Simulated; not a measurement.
# GaBPN: what a guessed cell relaxes into, part 2 of 4

Aim: relax a trial structure of GaBPN and see where it ends.

DFT PBE, scalar-relativistic, plane waves, PAW. Earlier steps stand in the parts before.

## (4) Coarse relaxation

Input file input.yaml:

```yaml
crystal:
  lattice:
    - [3.80321702, 0.0, 0.0]
    - [0.0, 1.6541852, 4.82680805]
    - [0.0, -1.6541852, 4.82680805]
  atoms:
    - { symbol: Ga, position: [0.5, 0.41184101, 0.41184101] }
    - { symbol: B, position: [0.0, 0.87157202, 0.87157202] }
    - { symbol: P, position: [0.5, 0.138567, 0.138567] }
    - { symbol: "N", position: [0.0, 0.57801902, 0.57801902] }
basis:
  ecutwfc: 420
kpoints:
  mp_grid: { grid: [4, 6, 6] }
hamiltonian:
  xc: pbe
scf:
  occupations: { method: gaussian, width: 0.1 }
  lower_state_search: "off"
output:
  forces: true
  stress: true
  eigenvalues: true
relax:
  adjacent_minimum: "off"
  f_tol: 0.04
  max_steps: 70
  cell: { stress_tol: 0.4 }
```

The run is started by

```
$ dft run input.yaml --threads 1 --pin off --max-ram 2560MiB --backend cpu --events-out ev --progress --plain --runs-dir out
```

Log:

```text
Warning: RAYON_NUM_THREADS=1 ignored (pool sized by the plan → 1); use --threads N
Engine: dft, x86_64-unknown-linux-gnu
Pseudopotentials: kind: paw
Pseudopotential: Ga, paw, valence charge 13, recommended cutoff 420 eV (normal), Ga.paw
Pseudopotential: B, paw, valence charge 3, recommended cutoff 420 eV (normal), B.paw
Pseudopotential: P, paw, valence charge 5, recommended cutoff 420 eV (normal), P.paw
Pseudopotential: N, paw, valence charge 5, recommended cutoff 420 eV (normal), N.paw
Functional definition: PBE
  parameter kappa = 0.804
  parameter beta = 0.06672455060314922
  exchange = pbe_x(kappa = kappa, mu = beta*pi^2/3)
  correlation = pbe_c(beta = beta)
Crystal: 4 atoms, lattice volume = 60.733 Å³
Basis set: ecut = 420 eV, 1201 PW (Γ), exchange–correlation on 54×72×72 points (8 copies of the dense FFT grid, shifted against one another)
Bands: 17, of which v1, the nominal top of the filled ones, is band 13 counted from 1 (12 counted from 0)
Symmetry: 4 space group operations
Space group: Amm2 (ITA 38), of the structure as read, at distance tolerance 3.9e-5 Å
k-points: 39 of 144 (time reversal used)
Non-local potential: Ga, projectors of the file, l = 0: 2, l = 1: 2, l = 2: 3, l = 3: 1
Non-local potential: B, projectors of the file, l = 0: 2, l = 1: 2, l = 2: 1
Non-local potential: P, projectors of the file, l = 0: 2, l = 1: 2, l = 2: 2
Non-local potential: N, projectors of the file, l = 0: 2, l = 1: 2, l = 2: 1
PAW form: soft (Blöchl's): semilocal exchange-correlation on the pseudo side does not see the compensation charge
PAW one-centre angular grid: Ga, 590 points (default); XC on 64 Gauss nodes
PAW one-centre angular grid: B, 110 points (default); XC on 64 Gauss nodes
PAW one-centre angular grid: P, 110 points (default); XC on 64 Gauss nodes
PAW one-centre angular grid: N, 110 points (default); XC on 64 Gauss nodes
Initial density: superposition of atomic densities (neutral atoms: chi_scale 0, normalization atom), corrected by the library's trained network
Initial wavefunctions: pseudopotential atomic-orbital guess
Functional: x = pbe(κ = 0.804, μ = 0.2195149727645171), c = pbe(β = 0.06672455060314922)
SCF iter   1: F=—  HF=-5071.327173 eV  |F-HF|=—  |Δ(HF+E_count)|=         —  Δρ=4.74e-3  dr2=3.52e-2  ethr=1.77e-3  ⟨swp⟩=5.9  Hψ=3559  notcnv=0
preconditioner: auto → Kerker (q_TF=auto, 2.369 Å⁻¹)  [metal: Δε(μ)=0.029 eV  Ē_g=10.783 eV  σ=0.100 eV  W_gap=0.16  n_scr=12 (ndim 8)  ℏωp=24.3 eV  f_vac=0.000  D(μ)=2.86/eV (n_scr^D=26)]
SCF iter   2: F=—  HF=-5071.322588 eV  |F-HF|=—  |Δ(HF+E_count)|=   4.58e-3  Δρ=2.64e-3  dr2=1.13e-2  ethr=1.35e-4  ⟨swp⟩=1.7  Hψ=1034  notcnv=0
SCF iter   3: F=—  HF=-5071.320996 eV  |F-HF|=—  |Δ(HF+E_count)|=   1.59e-3  Δρ=4.54e-4  dr2=1.67e-4  ethr=4.33e-5  ⟨swp⟩=2.0  Hψ=790  notcnv=0
SCF iter   4: F=—  HF=-5071.321003 eV  |F-HF|=—  |Δ(HF+E_count)|=   7.74e-6  Δρ=2.57e-4  dr2=3.04e-5  ethr=6.43e-7  ⟨swp⟩=2.1  Hψ=1163  notcnv=0
SCF iter   5: F=—  HF=-5071.320980 eV  |F-HF|=—  |Δ(HF+E_count)|=   2.34e-5  Δρ=8.46e-5  dr2=4.05e-6  ethr=1.17e-7  ⟨swp⟩=2.0  Hψ=1151  notcnv=0
SCF iter   6: F=—  HF=-5071.320980 eV  |F-HF|=—  |Δ(HF+E_count)|=   2.63e-7  Δρ=2.70e-5  dr2=6.15e-7  ethr=1.56e-8  ⟨swp⟩=2.2  Hψ=1154  notcnv=0
SCF iter   7: F=-5071.320980 eV  HF=-5071.320980 eV  |F-HF|=7.39e-9  |Δ(HF+E_count)|=   1.87e-7  Δρ=6.97e-6  dr2=4.82e-8  ethr=3.85e-10  ⟨swp⟩=6.9  Hψ=3179  notcnv=0
SCF 1 converged in 7 iterations: F = -5071.320980 eV  dr2 = 4.82e-8
relax step   1: F+E_penalty+E_count = -5071.32098049 eV  Δ(F+E_penalty+E_count) = +0.000e0 eV  max|allowed force component| = 5.268e-1 eV/Å  Δτ_max = 0.0000 Å  P = -16.263 GPa  Ω = 60.733 Å³  (7 SCF iters, dr2 threshold 1.00e-7 eV, accepted)
Crystal: 4 atoms, lattice volume = 54.668 Å³
Basis set: ecut = 420 eV, 1063 PW (Γ), exchange–correlation on 54×72×72 points (8 copies of the dense FFT grid, shifted against one another)
Initial density: handed on by an earlier stage of this run
Initial wavefunctions: those handed on with the density
iter 1 solved again at ethr=1.03e-3 eV; its pass at ethr=3.10e-3 eV (dr2=2.68e-1 eV) is discarded
SCF iter   1: F=—  HF=-5072.026924 eV  |F-HF|=—  |Δ(HF+E_count)|=         —  Δρ=1.26e-2  dr2=2.68e-1  ethr=1.03e-3  ⟨swp⟩=1.0  Hψ=4272  notcnv=0
preconditioner: auto → Kerker (q_TF=auto, 2.410 Å⁻¹)  [metal: Δε(μ)=0.021 eV  Ē_g=11.263 eV  σ=0.100 eV  W_gap=0.12  n_scr=12 (ndim 8)  ℏωp=25.6 eV  f_vac=0.000  D(μ)=2.73/eV (n_scr^D=26)]
SCF iter   2: F=—  HF=-5071.992936 eV  |F-HF|=—  |Δ(HF+E_count)|=   3.40e-2  Δρ=7.04e-3  dr2=9.41e-2  ethr=1.03e-3  ⟨swp⟩=1.5  Hψ=687  notcnv=0
SCF iter   3: F=—  HF=-5071.974559 eV  |F-HF|=—  |Δ(HF+E_count)|=   1.84e-2  Δρ=1.20e-3  dr2=1.54e-3  ethr=3.62e-4  ⟨swp⟩=2.2  Hψ=892  notcnv=0
SCF iter   4: F=—  HF=-5071.974505 eV  |F-HF|=—  |Δ(HF+E_count)|=   5.38e-5  Δρ=8.68e-4  dr2=2.69e-4  ethr=5.91e-6  ⟨swp⟩=2.1  Hψ=1283  notcnv=0
SCF iter   5: F=—  HF=-5071.974225 eV  |F-HF|=—  |Δ(HF+E_count)|=   2.80e-4  Δρ=2.34e-4  dr2=3.20e-5  ethr=1.03e-6  ⟨swp⟩=2.4  Hψ=1116  notcnv=0
SCF iter   6: F=—  HF=-5071.974238 eV  |F-HF|=—  |Δ(HF+E_count)|=   1.29e-5  Δρ=5.18e-5  dr2=1.75e-6  ethr=1.23e-7  ⟨swp⟩=2.2  Hψ=935  notcnv=0
SCF iter   7: F=-5071.974238 eV  HF=-5071.974238 eV  |F-HF|=3.65e-9  |Δ(HF+E_count)|=   3.50e-7  Δρ=1.10e-5  dr2=8.20e-8  ethr=1.54e-9  ⟨swp⟩=7.1  Hψ=3354  notcnv=0
SCF 2 converged in 7 iterations: F = -5071.974238 eV  dr2 = 8.20e-8
relax step   2: F+E_penalty+E_count = -5071.97423849 eV  Δ(F+E_penalty+E_count) = -6.533e-1 eV  max|allowed force component| = 5.491e-1 eV/Å  Δτ_max = 0.0418 Å  P = -11.525 GPa  Ω = 54.668 Å³  energy of the carried Pulay correction = +7.734e-3 eV  (7 SCF iters, dr2 threshold 4.00e-7 eV, accepted)
Crystal: 4 atoms, lattice volume = 49.740 Å³
Basis set: ecut = 420 eV, 969 PW (Γ), exchange–correlation on 54×72×72 points (8 copies of the dense FFT grid, shifted against one another)
iter 1 solved again at ethr=1.62e-3 eV; its pass at ethr=3.10e-3 eV (dr2=4.22e-1 eV) is discarded
SCF iter   1: F=—  HF=-5072.543420 eV  |F-HF|=—  |Δ(HF+E_count)|=         —  Δρ=1.78e-2  dr2=4.22e-1  ethr=1.62e-3  ⟨swp⟩=1.0  Hψ=5024  notcnv=0
preconditioner: auto → none  [insulator: Δε(μ)=0.133 eV  Ē_g=11.690 eV  σ=0.100 eV  W_gap=0.59  n_scr=12 (ndim 8)  ℏωp=26.8 eV  f_vac=0.000  D(μ)=1.14/eV (n_scr^D=4)  ε∞_Penn≈6.3]
SCF iter   2: F=—  HF=-5072.455158 eV  |F-HF|=—  |Δ(HF+E_count)|=   8.83e-2  Δρ=4.79e-3  dr2=1.57e-2  ethr=1.62e-3  ⟨swp⟩=2.6  Hψ=950  notcnv=0
SCF iter   3: F=—  HF=-5072.453121 eV  |F-HF|=—  |Δ(HF+E_count)|=   2.04e-3  Δρ=1.38e-3  dr2=6.78e-4  ethr=6.04e-5  ⟨swp⟩=2.3  Hψ=1384  notcnv=0
SCF iter   4: F=—  HF=-5072.453091 eV  |F-HF|=—  |Δ(HF+E_count)|=   3.02e-5  Δρ=6.80e-4  dr2=1.36e-4  ethr=2.61e-6  ⟨swp⟩=2.0  Hψ=1157  notcnv=0
SCF iter   5: F=—  HF=-5072.453126 eV  |F-HF|=—  |Δ(HF+E_count)|=   3.52e-5  Δρ=2.86e-4  dr2=1.99e-5  ethr=5.22e-7  ⟨swp⟩=2.3  Hψ=960  notcnv=0
SCF iter   6: F=—  HF=-5072.453135 eV  |F-HF|=—  |Δ(HF+E_count)|=   8.89e-6  Δρ=8.36e-5  dr2=3.34e-6  ethr=7.65e-8  ⟨swp⟩=2.2  Hψ=1134  notcnv=0
SCF iter   7: F=-5072.453135 eV  HF=-5072.453135 eV  |F-HF|=2.97e-7  |Δ(HF+E_count)|=   4.53e-7  Δρ=2.60e-5  dr2=3.05e-7  ethr=1.54e-9  ⟨swp⟩=5.2  Hψ=3697  notcnv=0
SCF 3 converged in 7 iterations: F = -5072.453135 eV  dr2 = 3.05e-7
relax step   3: F+E_penalty+E_count = -5072.45313519 eV  Δ(F+E_penalty+E_count) = -4.789e-1 eV  max|allowed force component| = 8.291e-1 eV/Å  Δτ_max = 0.0583 Å  P = -4.835 GPa  Ω = 49.740 Å³  energy of the carried Pulay correction = +1.464e-2 eV  (7 SCF iters, dr2 threshold 4.00e-7 eV, accepted)
[... from here on, the SCF cycles and remarks between the steps are left out ...]
relax step   4: F+E_penalty+E_count = -5072.85852776 eV  Δ(F+E_penalty+E_count) = -4.054e-1 eV  max|allowed force component| = 1.136e0 eV/Å  Δτ_max = 0.0920 Å  P = +2.505 GPa  Ω = 46.273 Å³  energy of the carried Pulay correction = +1.989e-2 eV  (10 SCF iters, dr2 threshold 4.00e-7 eV, accepted)
relax step   5: F+E_penalty+E_count = -5073.23491857 eV  Δ(F+E_penalty+E_count) = -3.764e-1 eV  max|allowed force component| = 8.523e-1 eV/Å  Δτ_max = 0.1871 Å  P = +10.348 GPa  Ω = 43.880 Å³  energy of the carried Pulay correction = +2.371e-2 eV  (8 SCF iters, dr2 threshold 4.00e-7 eV, accepted)
relax step   6: F+E_penalty+E_count = -5073.55943158 eV  Δ(F+E_penalty+E_count) = -3.245e-1 eV  max|allowed force component| = 5.959e-1 eV/Å  Δτ_max = 0.1978 Å  P = +11.987 GPa  Ω = 43.981 Å³  energy of the carried Pulay correction = +2.355e-2 eV  (8 SCF iters, dr2 threshold 4.00e-7 eV, accepted)
relax step   7: F+E_penalty+E_count = -5073.83997921 eV  Δ(F+E_penalty+E_count) = -2.805e-1 eV  max|allowed force component| = 8.845e-1 eV/Å  Δτ_max = 0.1949 Å  P = +0.991 GPa  Ω = 47.268 Å³  energy of the carried Pulay correction = +1.835e-2 eV  (8 SCF iters, dr2 threshold 4.00e-7 eV, accepted)
relax step   8: F+E_penalty+E_count = -5074.25490114 eV  Δ(F+E_penalty+E_count) = -4.149e-1 eV  max|allowed force component| = 2.456e0 eV/Å  Δτ_max = 0.1951 Å  P = -3.414 GPa  Ω = 49.357 Å³  energy of the carried Pulay correction = +1.521e-2 eV  (8 SCF iters, dr2 threshold 4.00e-7 eV, accepted)
relax step   9: F+E_penalty+E_count = -5075.04905581 eV  Δ(F+E_penalty+E_count) = -7.942e-1 eV  max|allowed force component| = 2.167e0 eV/Å  Δτ_max = 0.1991 Å  P = -1.017 GPa  Ω = 50.321 Å³  energy of the carried Pulay correction = +1.380e-2 eV  (7 SCF iters, dr2 threshold 4.00e-7 eV, accepted)
relax step  10: F+E_penalty+E_count = -5075.06280810 eV  Δ(F+E_penalty+E_count) = -1.375e-2 eV  max|allowed force component| = 5.125e0 eV/Å  Δτ_max = 0.1902 Å  P = +7.977 GPa  Ω = 51.229 Å³  energy of the carried Pulay correction = +1.249e-2 eV  (8 SCF iters, dr2 threshold 4.00e-7 eV, accepted)
relax step  11: F+E_penalty+E_count = -5075.24862976 eV  Δ(F+E_penalty+E_count) = -1.858e-1 eV  max|allowed force component| = 2.378e0 eV/Å  Δτ_max = 0.1946 Å  P = -6.323 GPa  Ω = 52.509 Å³  energy of the carried Pulay correction = +1.069e-2 eV  (8 SCF iters, dr2 threshold 4.00e-7 eV, accepted)
relax step  12: F+E_penalty+E_count = -5075.63653573 eV  Δ(F+E_penalty+E_count) = -3.879e-1 eV  max|allowed force component| = 4.496e-1 eV/Å  Δτ_max = 0.1382 Å  P = +1.003 GPa  Ω = 48.791 Å³  energy of the carried Pulay correction = +1.605e-2 eV  (9 SCF iters, dr2 threshold 4.00e-7 eV, accepted)
relax step  13: F+E_penalty+E_count = -5075.74557000 eV  Δ(F+E_penalty+E_count) = -1.090e-1 eV  max|allowed force component| = 8.246e-1 eV/Å  Δτ_max = 0.1301 Å  P = +2.606 GPa  Ω = 47.386 Å³  energy of the carried Pulay correction = +1.817e-2 eV  (8 SCF iters, dr2 threshold 4.00e-7 eV, accepted)
relax step  14: F+E_penalty+E_count = -5075.76639950 eV  Δ(F+E_penalty+E_count) = -2.083e-2 eV  max|allowed force component| = 2.559e-1 eV/Å  Δτ_max = 0.0354 Å  P = -1.282 GPa  Ω = 48.170 Å³  energy of the carried Pulay correction = +1.698e-2 eV  (7 SCF iters, dr2 threshold 4.00e-7 eV, accepted)
relax step  15: F+E_penalty+E_count = -5075.77723883 eV  Δ(F+E_penalty+E_count) = -1.084e-2 eV  max|allowed force component| = 2.849e-2 eV/Å  Δτ_max = 0.0228 Å  P = +0.045 GPa  Ω = 47.742 Å³  energy of the carried Pulay correction = +1.763e-2 eV  (7 SCF iters, dr2 threshold 4.00e-7 eV, accepted)
relax step  16: F+E_penalty+E_count = -5075.77740612 eV  Δ(F+E_penalty+E_count) = -1.673e-4 eV  max|allowed force component| = 3.152e-2 eV/Å  Δτ_max = 0.0021 Å  P = -0.022 GPa  Ω = 47.775 Å³  energy of the carried Pulay correction = +1.758e-2 eV  (4 SCF iters, dr2 threshold 4.00e-7 eV, accepted)
relax step  17: F+E_penalty+E_count = -5075.77617959 eV  Δ(F+E_penalty+E_count) = +1.227e-3 eV  max|allowed force component| = 4.074e-2 eV/Å  Δτ_max = 0.0000 Å  P = -0.075 GPa  Ω = 47.775 Å³  stress off target by 3.19e-1 GPa  SCF on the basis re-selected at this cell (its energy is not comparable with the rows above)  (7 SCF iters)
relax step  18: F+E_penalty+E_count = -5075.77619587 eV  Δ(F+E_penalty+E_count) = -1.628e-5 eV  max|allowed force component| = 3.721e-2 eV/Å  Δτ_max = 0.0029 Å  P = -0.199 GPa  Ω = 47.775 Å³  (6 SCF iters, dr2 threshold 1.04e-7 eV, accepted)
iter 1 solved again at ethr=4.50e-8 eV; its pass at ethr=3.10e-3 eV (dr2=1.17e-5 eV) is discarded
SCF iter   1: F=—  HF=-5075.776197 eV  |F-HF|=—  |Δ(HF+E_count)|=         —  Δρ=2.73e-6  dr2=4.08e-9  ethr=4.50e-8  ⟨swp⟩=3.5  Hψ=5551  notcnv=0
preconditioner: auto → Kerker (q_TF=auto, 2.465 Å⁻¹)  [metal: Δε(μ)=0.060 eV  Ē_g=12.793 eV  σ=0.100 eV  W_gap=0.32  n_scr=14 (ndim 8)  ℏωp=27.4 eV  f_vac=0.000  D(μ)=2.15/eV (n_scr^D=18)]
SCF iter   2: F=—  HF=-5075.776196 eV  |F-HF|=—  |Δ(HF+E_count)|=   1.29e-6  Δρ=1.76e-6  dr2=2.64e-9  ethr=1.57e-11  ⟨swp⟩=2.9  Hψ=1285  notcnv=0
iter 3 did not close the SCF: its close was put off for the readings that it lacked (scf_convergence_deferred on its scf_iter line)
SCF iter   3: F=-5075.776196 eV  HF=-5075.776196 eV  |F-HF|=4.62e-10  |Δ(HF+E_count)|=  3.18e-10  Δρ=9.48e-7  dr2=5.79e-10  ethr=1.02e-11  ⟨swp⟩=2.3  Hψ=999  notcnv=0
iter 4 did not close the SCF: its close was put off for the readings that it lacked (scf_convergence_deferred on its scf_iter line)
SCF iter   4: F=-5075.776196 eV  HF=-5075.776196 eV  |F-HF|=0.00e0  |Δ(HF+E_count)|=  1.13e-10  Δρ=2.54e-7  dr2=3.39e-11  ethr=2.23e-12  ⟨swp⟩=2.3  Hψ=1116  notcnv=0
iter 5 did not close the SCF: its close was put off for the readings that it lacked (scf_convergence_deferred on its scf_iter line)
SCF iter   5: F=-5075.776196 eV  HF=-5075.776196 eV  |F-HF|=4.55e-12  |Δ(HF+E_count)|=  1.46e-11  Δρ=8.77e-8  dr2=7.17e-12  ethr=1.00e-12  ⟨swp⟩=1.0  Hψ=663  notcnv=0
iter 6 did not close the SCF: its close was put off for the readings that it lacked (scf_convergence_deferred on its scf_iter line)
SCF iter   6: F=-5075.776196 eV  HF=-5075.776196 eV  |F-HF|=0.00e0  |Δ(HF+E_count)|=  1.82e-12  Δρ=3.07e-8  dr2=5.87e-13  ethr=1.00e-12  ⟨swp⟩=1.0  Hψ=663  notcnv=0
SCF iter   7: F=-5075.776196 eV  HF=-5075.776196 eV  |F-HF|=1.82e-12  |Δ(HF+E_count)|=  1.82e-12  Δρ=1.22e-8  dr2=1.20e-13  ethr=1.00e-12  ⟨swp⟩=2.0  Hψ=2028  notcnv=0
SCF 19 converged in 7 iterations: F = -5075.776196 eV  dr2 = 1.20e-13
relax step  19: F+E_penalty+E_count = -5075.77619587 eV  Δ(F+E_penalty+E_count) = -1.739e-9 eV  max|allowed force component| = 3.723e-2 eV/Å  Δτ_max = 0.0000 Å  P = -0.199 GPa  Ω = 47.775 Å³  stress off target by 3.40e-1 GPa  SCF on the basis re-selected at this cell (its energy is not comparable with the rows above)  (7 SCF iters)
basis re-selected at this cell: Δ(F+E_penalty+E_count) = -1.739e-9 eV, ΔP = +0.000 GPa vs the last step (what re-selecting the basis moved, of the pressure what is left beyond the Pulay correction that the steps carried, after the strain that the cell walked since its last selection, with what the two solves' SCF thresholds leave and, on support functions, any second-order correction that the steps lacked; it is no measure of the basis error at this ecutwfc). This SCF's stress stands 3.40e-1 GPa from its target on what of the cell is left free (relax.cell.stress_tol is 4.00e-1 GPa) and its largest allowed force component is 3.72e-2 eV/Å (relax.f_tol is 4.00e-2 eV/Å): within both
SCF converged after 7 iterations
Free energy (F): -5075.776196 eV
Harris-Foulkes:  -5075.776196 eV  (|F-HF|=1.82e-12)
Internal energy: -5075.765436 eV  (E = F + TS)
E sigma→0 (E₀):  -5075.770816 eV
Entropy (-TS):   -0.010760 eV (-2.690 meV/atom)
Fermi energy:    10.009586 eV
--- Per-component energies (eV) ---
  E_band       = 3.879877
  E_kinetic    = 358.243294
  E_local      = -2193.524404  (includes V_loc(G=0)·N_el)
  E_nonlocal   = 516.694121
  E_hartree    = 995.861049
  E_xc         = -220.677173
  E_vxc        = -230.643702  (∫ρ·V_xc dr)
  E_paw        = -2762.568047  (= ΣΔE_a)
  E_vpaw       = -438.611500  (= ΣTr[D̂ρ^β])
  E_aug_tail   = -0.000030  (compensation charges beyond the density's cutoff)
  E_ewald      = -1769.794245
  E_smearing   = -0.010760  (= −TS)
  E_closure    = -0.000000  (closes the sum)
  Σ components = -5075.776196   (vs F -5075.776196, Δ=0.00e0)
--- Forces (eV/Å), atoms counted from 1 ---
  atom   1  Ga     0.00000000     0.00000000     0.00652435
  atom   2  B      0.00000000     0.00000000    -0.03722641
  atom   3  P      0.00000000    -0.00000000    -0.00037328
  atom   4  N      0.00000000    -0.00000000     0.03107526
  max |Σ_I F_I| component: 8.49e-8 eV/Å
--- Stress (GPa, compression-positive) ---
       -0.272714      -0.000000      -0.000000
       -0.000000      -0.339630       0.000000
       -0.000000       0.000000       0.015355
  P = ⅓ Tr σ = -0.1990 GPa (-1.990 kbar)
--- Band table (eV; the first three rows and the last of 39) ---
  k-point 0: bands = ["-8.2237", "-4.8906", "-4.8080", "-4.7012", "-4.6524", "-4.6174", "-0.2598", "-0.0474", "4.5309", "5.7345", "6.4670", "8.0284", "11.4058", "13.1053", "14.0159", "14.7807", "15.6850"]
  k-point 1: bands = ["-7.8815", "-4.8172", "-4.7928", "-4.6974", "-4.6965", "-4.6540", "-0.3496", "0.5852", "4.0257", "4.8742", "7.3838", "7.9988", "10.7483", "11.7747", "14.0698", "14.2923", "14.5189"]
  k-point 2: bands = ["-7.0053", "-4.7987", "-4.7673", "-4.7327", "-4.6800", "-4.6505", "-0.7409", "1.2681", "3.6207", "5.7479", "5.9734", "8.3917", "9.4876", "11.6354", "12.2342", "13.2239", "13.8243"]
  k-point 38: bands = ["-6.8062", "-4.8693", "-4.7259", "-4.6740", "-4.6700", "-4.6424", "-2.5454", "1.7034", "1.8238", "5.4887", "7.4452", "8.7934", "11.4587", "11.4870", "12.3559", "12.8518", "15.2534"]
--- Relaxed structure (17 steps of the walk, 17 accepted, 2 SCFs on fresh bases) ---
  F+E_penalty+E_count = -5075.77619587 eV   max|allowed force component| = 3.723e-2 eV/Å   (the final SCF, on the basis selected at the relaxed cell)
  cell:  # Å, volume = 47.7749 Å³
    - [3.1804682650667853, 2.922072523846155e-17, 1.5193938556122863e-17]
    - [3.199257773531652e-17, 1.4252335491062185, 5.269786897812853]
    - [6.5738383004948046e-18, -1.4252335491062185, 5.269786897812853]
  atoms:
    - { symbol: Ga, position: [0.5, 0.3987450509650439, 0.3987450509650439] }
    - { symbol: B, position: [9.21678530190092e-18, 0.8061595843065928, 0.8061595843065928] }
    - { symbol: P, position: [0.5, 0.12539623957124751, 0.12539623957124751] }
    - { symbol: N, position: [-1.291783558868399e-17, 0.6696981751571158, 0.6696981751571158] }
```

Wall time 3.5 min (1 thread of Intel Xeon at 2.50GHz (Skylake/Cascade Lake), shared host); peak memory 0.42 GiB.

Step by step:

| step | E - E(step 1) (eV/cell) | largest force component (eV/Å) | pressure (GPa) | volume (Å³) |
| --- | --- | --- | --- | --- |
| 1 | 0.0000 | 0.5268 | -16.26 | 60.73 |
| 2 | -0.6533 | 0.5491 | -11.53 | 54.67 |
| 3 | -1.1322 | 0.8291 | -4.83 | 49.74 |
| 4 | -1.5375 | 1.1356 | 2.50 | 46.27 |
| 5 | -1.9139 | 0.8523 | 10.35 | 43.88 |
| 6 | -2.2385 | 0.5959 | 11.99 | 43.98 |
| 7 | -2.5190 | 0.8845 | 0.99 | 47.27 |
| 8 | -2.9339 | 2.4565 | -3.41 | 49.36 |
| 9 | -3.7281 | 2.1670 | -1.02 | 50.32 |
| 10 | -3.7418 | 5.1248 | 7.98 | 51.23 |
| 11 | -3.9276 | 2.3778 | -6.32 | 52.51 |
| 12 | -4.3156 | 0.4496 | 1.00 | 48.79 |
| 13 | -4.4246 | 0.8246 | 2.61 | 47.39 |
| 14 | -4.4454 | 0.2559 | -1.28 | 48.17 |
| 15 | -4.4563 | 0.0285 | 0.04 | 47.74 |
| 16 | -4.4564 | 0.0315 | -0.02 | 47.77 |
| 17 | -4.4552 | 0.0407 | -0.07 | 47.77 |
| 18 | -4.4552 | 0.0372 | -0.20 | 47.77 |
| 19 | -4.4552 | 0.0372 | -0.20 | 47.77 |

Step 1 is the start. Steps 17, 19 each repeat the geometry before them on a plane-wave basis chosen anew, so the energy can jump there without any move.

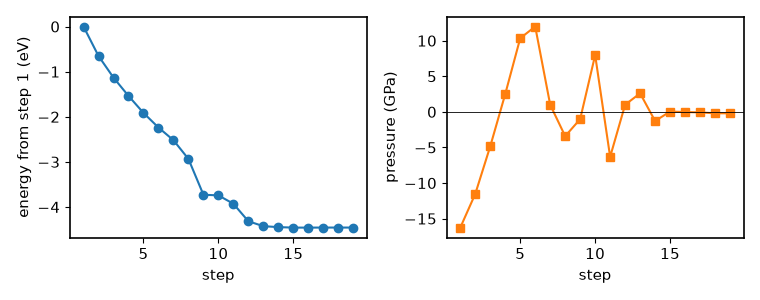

Energy and pressure along the relaxation.

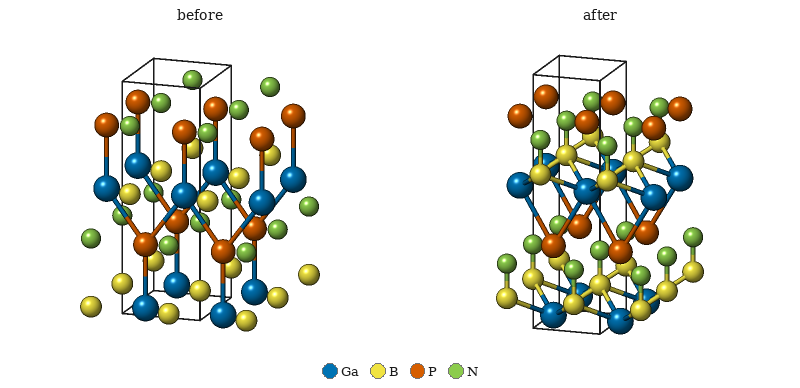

The structure before (left) and after (right) the relaxation, drawn at the same scale.

Lengths and angles in the start's conventional setting:

|  | before | after | change |
| --- | --- | --- | --- |
| a (Å) | 3.803 | 3.180 | -16.4 % |
| b (Å) | 3.308 | 2.850 | -13.8 % |
| c (Å) | 9.654 | 10.540 | +9.2 % |
| volume (Å³/atom) | 15.18 | 11.94 | -21.3 % |
| shortest distance (Å) | 2.488 | 1.438 | -42.2 % |
| space group (0.01 Å) | Amm2 | Amm2 | same |

The run keeps the 4 symmetry operations of the start, so it could not have lowered the symmetry.

(Continued in part 3 of 4.)
